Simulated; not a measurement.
**C₂H₅FGe: a spread of methods and bases**

Aim: run C₂H₅FGe under a spread of inputs, and see what each costs and gives.

Program: an electronic-structure code, Gaussian basis. Level of theory: the settings change from run to run. These are calculated values, not measurements.

**1. The relaxed structure**

The structure was relaxed beforehand with PBE0-D4 in a triple-zeta def2 set.

SMILES `C=[C](F)[GeH3]`, 9 atoms, charge 0, spin multiplicity 1.

Atoms are counted from 1 here; the program's logs count them from 0.

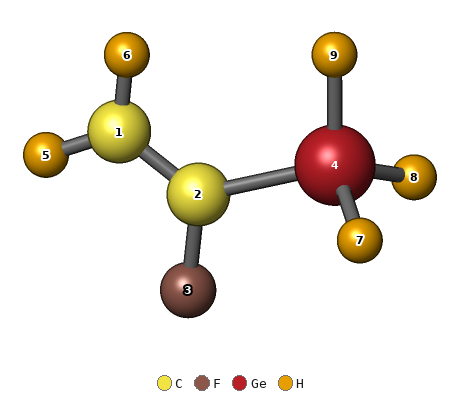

The structure; carbon yellow, fluorine brown, germanium red, hydrogen amber; atoms are numbered from 1 in the order of the file.

**2. SVWN5/cc-pVDZ**

This run has a grid of angular degree 23, high accuracy.

in.yaml

```yaml
crystal:
  periodic: [false, false, false]
  atoms:
    - {symbol: C, position_ang: [0.637050, 1.392422, -0.495079]}
    - {symbol: C, position_ang: [0.560034, 0.073972, -0.443736]}
    - {symbol: F, position_ang: [1.436157, -0.669263, -1.154034]}
    - {symbol: Ge, position_ang: [-0.723995, -0.983702, 0.580435]}
    - {symbol: H, position_ang: [1.388998, 1.892107, -1.095725]}
    - {symbol: H, position_ang: [-0.060857, 1.994110, 0.071016]}
    - {symbol: H, position_ang: [-1.538829, -1.861905, -0.378935]}
    - {symbol: H, position_ang: [0.031203, -1.877885, 1.573261]}
    - {symbol: H, position_ang: [-1.641361, -0.006256, 1.325897]}
basis:
  gaussian: {orbitals: cc-pVDZ, final_grid: {core_spheres: 8, valence_spheres: 7, degree: 23}}
hamiltonian: {xc: {name: SVWN5}}
accuracy: high
output: {forces: true}
```

Command:

```
dft run in.yaml --threads 4 --pin off --events-out ev --progress --plain --max-ram 10444MiB
```

The program printed, shortened:

```text
Functional definition: SVWN5
  name "SVWN5"
  cite "Dirac, Proc. Camb. Phil. Soc. 26, 376 (1930) doi:10.1017/S0305004100016108"
  cite "Slater, Phys. Rev. 81, 385 (1951) doi:10.1103/PhysRev.81.385"
  cite "Vosko, Wilk & Nusair, Can. J. Phys. 58, 1200 (1980) doi:10.1139/p80-159"
[...]
2182 factors; integrals over basis functions are off by at most 4.5e-9 eV
[...]
mean field -61265.27285475 eV, -2251.4572503185 hartree, gradient 6.3e-8 eV, S^2 0.000000; 0 other end points of the search recorded, 0 dependent functions left out
[...]
reference -61265.27285785 eV, -2251.4572504326 hartree; 29, 29 occupied and 65, 65 virtual orbitals, 2182 factors
Total energy: -61265.27285785 eV, -2251.4572504326 hartree
Atom 0 at     0.637050     1.392422    -0.495079 Å, force    -0.107558     0.127057     0.087418 eV/Å
Atom 1 at     0.560034     0.073972    -0.443736 Å, force     0.102786    -0.854960    -0.088294 eV/Å
Atom 2 at     1.436157    -0.669263    -1.154034 Å, force    -0.167029    -0.018113     0.133633 eV/Å
Atom 3 at    -0.723995    -0.983702     0.580435 Å, force     0.223492     0.203844    -0.178949 eV/Å
Atom 4 at     1.388998     1.892107    -1.095725 Å, force     0.490832     0.255342    -0.392590 eV/Å
Atom 5 at    -0.060857     1.994110     0.071016 Å, force    -0.459369     0.377173     0.372176 eV/Å
Atom 6 at    -1.538829    -1.861905    -0.378935 Å, force    -0.067120    -0.089125    -0.091504 eV/Å
Atom 7 at     0.031203    -1.877885     1.573261 Å, force     0.074177    -0.090109     0.084388 eV/Å
Atom 8 at    -1.641361    -0.006256     1.325897 Å, force    -0.090212     0.088892     0.073721 eV/Å
Dipole moment:    -0.142064     0.115039     0.115235 e Å
```

Wall time 1.9 s (4 threads of Arm Neoverse V1, shared host); peak memory 0.4 GiB.

Largest force 0.866 eV/Å, dipole 1.04 D.

**3. SVWN5/cc-pVDZ**

This run has multiplicity 3.

in.yaml: that of step 2 with these lines changed.

```diff
@@ -13,5 +13,5 @@
 basis:
-  gaussian: {orbitals: cc-pVDZ, final_grid: {core_spheres: 8, valence_spheres: 7, degree: 23}}
+  gaussian: {orbitals: cc-pVDZ}
+magnetization: {spin_polarized: true, initial_magnetization: 2}
 hamiltonian: {xc: {name: SVWN5}}
-accuracy: high
 output: {forces: true}
```

The command is unchanged.

The program printed, shortened:

```text
Functional definition: SVWN5
  name "SVWN5"
  cite "Dirac, Proc. Camb. Phil. Soc. 26, 376 (1930) doi:10.1017/S0305004100016108"
  cite "Slater, Phys. Rev. 81, 385 (1951) doi:10.1103/PhysRev.81.385"
  cite "Vosko, Wilk & Nusair, Can. J. Phys. 58, 1200 (1980) doi:10.1139/p80-159"
[...]
1161 factors; their error is unknown
[...]
mean field -61260.58791458 eV, -2251.2850819429 hartree, gradient 4.2e-5 eV, S^2 2.004046; 2 other end points of the search recorded, 0 dependent functions left out
[...]
reference -61260.58794659 eV, -2251.2850831193 hartree; 30, 28 occupied and 64, 66 virtual orbitals, 1161 factors
Total energy: -61260.58794659 eV, -2251.2850831193 hartree
Atom 0 at     0.637050     1.392422    -0.495079 Å, force     1.058374     8.660243    -0.781440 eV/Å
Atom 1 at     0.560034     0.073972    -0.443736 Å, force    -1.731438   -10.208450     1.309943 eV/Å
Atom 2 at     1.436157    -0.669263    -1.154034 Å, force     0.089805     0.551930    -0.067443 eV/Å
Atom 3 at    -0.723995    -0.983702     0.580435 Å, force     0.816075     0.728876    -0.650833 eV/Å
Atom 4 at     1.388998     1.892107    -1.095725 Å, force     0.409132     0.365861    -0.326139 eV/Å
Atom 5 at    -0.060857     1.994110     0.071016 Å, force    -0.361031     0.461349     0.294221 eV/Å
Atom 6 at    -1.538829    -1.861905    -0.378935 Å, force    -0.223643    -0.331629    -0.097096 eV/Å
Atom 7 at     0.031203    -1.877885     1.573261 Å, force     0.044125    -0.334053     0.236016 eV/Å
Atom 8 at    -1.641361    -0.006256     1.325897 Å, force    -0.101400     0.105874     0.082771 eV/Å
Dipole moment:    -0.053667     0.185166     0.044702 e Å
```

Run time: 1.3 s. Hardware: 4 threads of Arm Neoverse V1, shared host; peak memory 0.4 GiB.

Largest force 10.437 eV/Å, dipole 0.95 D, ⟨S²⟩ 2.004.

**4. PBE/def2-mTZVP**

Set apart from the defaults: D3(BJ) with three-body dispersion.

in.yaml: that of step 3 with these lines changed.

```diff
@@ -13,5 +13,3 @@
 basis:
-  gaussian: {orbitals: cc-pVDZ}
-magnetization: {spin_polarized: true, initial_magnetization: 2}
-hamiltonian: {xc: {name: SVWN5}}
-output: {forces: true}
+  gaussian: {orbitals: def2-mTZVP}
+hamiltonian: {xc: {name: PBE}, dispersion: d3bjatm}
```

The command is unchanged.

The program printed:

```text
Functional definition: PBE
  name "PBE"
  cite "Perdew, Burke & Ernzerhof, Phys. Rev. Lett. 77, 3865 (1996) doi:10.1103/PhysRevLett.77.3865"
  parent pbe
  parameter kappa = 0.804
  parameter beta = 0.06672455060314922
  exchange = pbe_x(kappa = kappa, mu = beta*pi^2/3)
  correlation = pbe_c(beta = beta)
1074 factors; their error is unknown
mean field evaluation 1: about -61368.6826 eV, gradient 6.3e1 eV
mean field evaluation 2: about -61353.8251 eV, gradient 9.2e1 eV
mean field evaluation 4: about -61376.6327 eV, gradient 1.3e1 eV
mean field evaluation 8: about -61376.9689 eV, gradient 2.6e-1 eV
mean field evaluation 16: about -61376.9398 eV, gradient 5.8e-4 eV
mean field -61376.93984573 eV, -2255.5609365466 hartree, gradient 1.9e-5 eV, S^2 0.000000; 0 other end points of the search recorded, 0 dependent functions left out
reference -61376.93988451 eV, -2255.5609379716 hartree; 29, 29 occupied and 79, 79 virtual orbitals, 1074 factors
Total energy: -61377.09933146 eV, -2255.5667975391 hartree
```

Wall time 0.85 s (4 threads of Arm Neoverse V1, shared host); peak memory 0.4 GiB.

**5. CAM-B3LYP/def2-SVPD**

Options: coordinates scaled by 1.25, D3(BJ) with three-body dispersion.

in.yaml

```yaml
crystal:
  periodic: [false, false, false]
  atoms:
    - {symbol: C, position_ang: [0.796313, 1.740527, -0.618848]}
    - {symbol: C, position_ang: [0.700042, 0.092466, -0.554669]}
    - {symbol: F, position_ang: [1.795196, -0.836579, -1.442543]}
    - {symbol: Ge, position_ang: [-0.904994, -1.229628, 0.725544]}
    - {symbol: H, position_ang: [1.736248, 2.365134, -1.369656]}
    - {symbol: H, position_ang: [-0.076071, 2.492637, 0.088770]}
    - {symbol: H, position_ang: [-1.923536, -2.327381, -0.473669]}
    - {symbol: H, position_ang: [0.039004, -2.347356, 1.966576]}
    - {symbol: H, position_ang: [-2.051701, -0.007820, 1.657372]}
basis:
  gaussian: {orbitals: def2-SVPD}
hamiltonian: {xc: {name: CAM-B3LYP}, dispersion: d3bjatm}
output: {forces: true}
```

Same command.

The program printed, shortened:

```text
Functional definition: CAM-B3LYP
  name "CAM-B3LYP"
  cite "Yanai, Tew & Handy, Chem. Phys. Lett. 393, 51 (2004) doi:10.1016/j.cplett.2004.06.011"
  cite "Iikura, Tsuneda, Yanai & Hirao, J. Chem. Phys. 115, 3540 (2001) doi:10.1063/1.1383587"
  cite "Becke, Phys. Rev. A 38, 3098 (1988) doi:10.1103/PhysRevA.38.3098"
  cite "Lee, Yang & Parr, Phys. Rev. B 37, 785 (1988) doi:10.1103/PhysRevB.37.785"
  cite "Vosko, Wilk & Nusair, Can. J. Phys. 58, 1200 (1980) doi:10.1139/p80-159"
[...]
  # Exact exchange under (alpha + beta erf(omega r))/r, Becke's under what is left of 1/r.
[...]
1393 factors; integrals over basis functions are off by at most 1.0e-3 eV
480 factors; integrals over basis functions are off by at most 3.2e-5 eV
[...]
Total energy: -61372.06251797 eV, -2255.3816980572 hartree
Atom 0 at     0.796313     1.740527    -0.618848 Å, force     0.141859    -4.147515    -0.146887 eV/Å
Atom 1 at     0.700042     0.092466    -0.554669 Å, force     1.155028     4.678819    -0.890038 eV/Å
Atom 2 at     1.795196    -0.836579    -1.442543 Å, force    -3.239971     3.012523     2.628712 eV/Å
Atom 3 at    -0.904994    -1.229628     0.725544 Å, force     0.101130    -0.180910    -0.084312 eV/Å
Atom 4 at     1.736248     2.365134    -1.369656 Å, force    -3.255389    -2.324087     2.599062 eV/Å
Atom 5 at    -0.076071     2.492637     0.088770 Å, force     2.961660    -2.873079    -2.405068 eV/Å
Atom 6 at    -1.923536    -2.327381    -0.473669 Å, force     1.677486     1.825259     1.856554 eV/Å
Atom 7 at     0.039004    -2.347356     1.966576 Å, force    -1.438868     1.857222    -2.018184 eV/Å
Atom 8 at    -2.051701    -0.007820     1.657372 Å, force     1.897066    -1.848232    -1.539841 eV/Å
Dipole moment:    -0.554512     0.236705     0.447892 e Å
```

It took 2.8 s on 4 threads of Arm Neoverse V1, shared host; peak memory 0.43 GiB.

Largest force 5.146 eV/Å, dipole 3.61 D.

**6. B2PLYP/def2-SVPD**

Set apart from the defaults: multiplicity 3, atoms shaken by 0.03 Å, high accuracy.

in.yaml

```yaml
crystal:
  periodic: [false, false, false]
  atoms:
    - {symbol: C, position_ang: [0.591505, 1.333972, -0.491057]}
    - {symbol: C, position_ang: [0.595077, 0.083182, -0.430149]}
    - {symbol: F, position_ang: [1.456886, -0.643102, -1.143890]}
    - {symbol: Ge, position_ang: [-0.706965, -0.989654, 0.549041]}
    - {symbol: H, position_ang: [1.334206, 1.893300, -1.092469]}
    - {symbol: H, position_ang: [-0.065874, 1.958339, 0.070758]}
    - {symbol: H, position_ang: [-1.553380, -1.854137, -0.333916]}
    - {symbol: H, position_ang: [0.047954, -1.808325, 1.589966]}
    - {symbol: H, position_ang: [-1.634924, 0.029028, 1.352420]}
basis:
  gaussian: {orbitals: def2-SVPD}
magnetization: {spin_polarized: true, initial_magnetization: 2}
hamiltonian: {xc: {name: B2PLYP}}
accuracy: high
output: {forces: true}
```

The command is unchanged.

The program printed, shortened:

```text
Functional definition: B2PLYP
  name "B2PLYP"
  cite "Grimme, J. Chem. Phys. 124, 034108 (2006) doi:10.1063/1.2148954"
  cite "Becke, Phys. Rev. A 38, 3098 (1988) doi:10.1103/PhysRevA.38.3098"
  cite "Lee, Yang & Parr, Phys. Rev. B 37, 785 (1988) doi:10.1103/PhysRevB.37.785"
[...]
2851 factors; integrals over basis functions are off by at most 4.5e-9 eV
[...]
mean field -61352.88487547 eV, -2254.6769326944 hartree, gradient 9.6e-8 eV, S^2 2.011620; 0 other end points of the search recorded, 0 dependent functions left out
12 core orbitals not correlated: weight in the atoms' cores, before any rotation towards them, 1.000 or more for the frozen orbitals, at most 0.000 for the correlated occupied ones
reference -61352.88490439 eV, -2254.6769337573 hartree; 18, 16 occupied and 111, 113 virtual orbitals, 2851 factors
second order -22.16431443 eV of doubles, -0.00000000 eV of singles
[...]
Total energy: -61358.86926929 eV, -2254.8968551109 hartree
Atom 0 at     0.591505     1.333972    -0.491057 Å, force     1.722505    16.982408    -2.407233 eV/Å
Atom 1 at     0.595077     0.083182    -0.430149 Å, force    -1.901941   -16.840733     2.583356 eV/Å
Atom 2 at     1.456886    -0.643102    -1.143890 Å, force     0.929649     0.090454    -0.804677 eV/Å
Atom 3 at    -0.706965    -0.989654     0.549041 Å, force    -0.032865     1.133460     0.725411 eV/Å
Atom 4 at     1.334206     1.893300    -1.092469 Å, force    -0.405816    -0.287441     0.237198 eV/Å
Atom 5 at    -0.065874     1.958339     0.070758 Å, force    -0.448848     0.285360     0.480921 eV/Å
Atom 6 at    -1.553380    -1.854137    -0.333916 Å, force    -0.399693    -0.517702    -0.378631 eV/Å
Atom 7 at     0.047954    -1.808325     1.589966 Å, force     0.038700    -0.312769     0.093130 eV/Å
Atom 8 at    -1.634924     0.029028     1.352420 Å, force     0.498310    -0.533038    -0.529477 eV/Å
Dipole moment:    -0.095570     0.171674     0.056789 e Å
```

It took 38 s on 4 threads of Arm Neoverse V1, shared host; peak memory 1.1 GiB.

Largest force 17.238 eV/Å, dipole 0.98 D, ⟨S²⟩ 2.012.

(Part 1 of 2 ends here.)
